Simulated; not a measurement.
# How SnSe₂ expands on heating

SnSe₂ in the trigonal space group P3̄m1, a = 3.800 Å and c = 5.893 Å. Computed with LDA phonons from the program in the quasi-harmonic approximation.

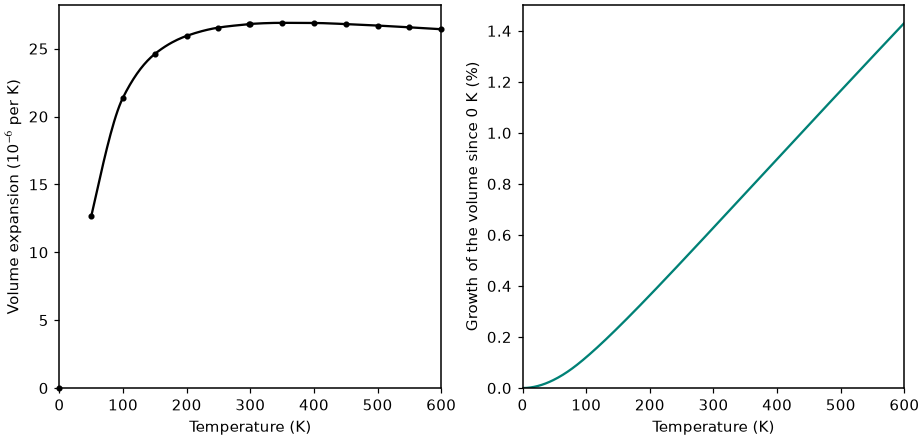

At 300 K the volume grows by 26.8 × 10⁻⁶ per kelvin. From 0 to 600 K the volume grows by 1.43 % in all. The quasi-harmonic approximation behind this lets the phonons depend on the size and shape of the cell and on nothing else, which fails near melting.

The run (DFPT phonons and thermal expansion, LDA, SnSe2, 3 atoms, k-mesh 12×12×6, cutoff 487.2 eV, q-mesh 3×3×2) took 3.9 min on 1 × NVIDIA GB200 (shared by up to 2 runs) with 18 threads of Arm Neoverse V2, shared host.
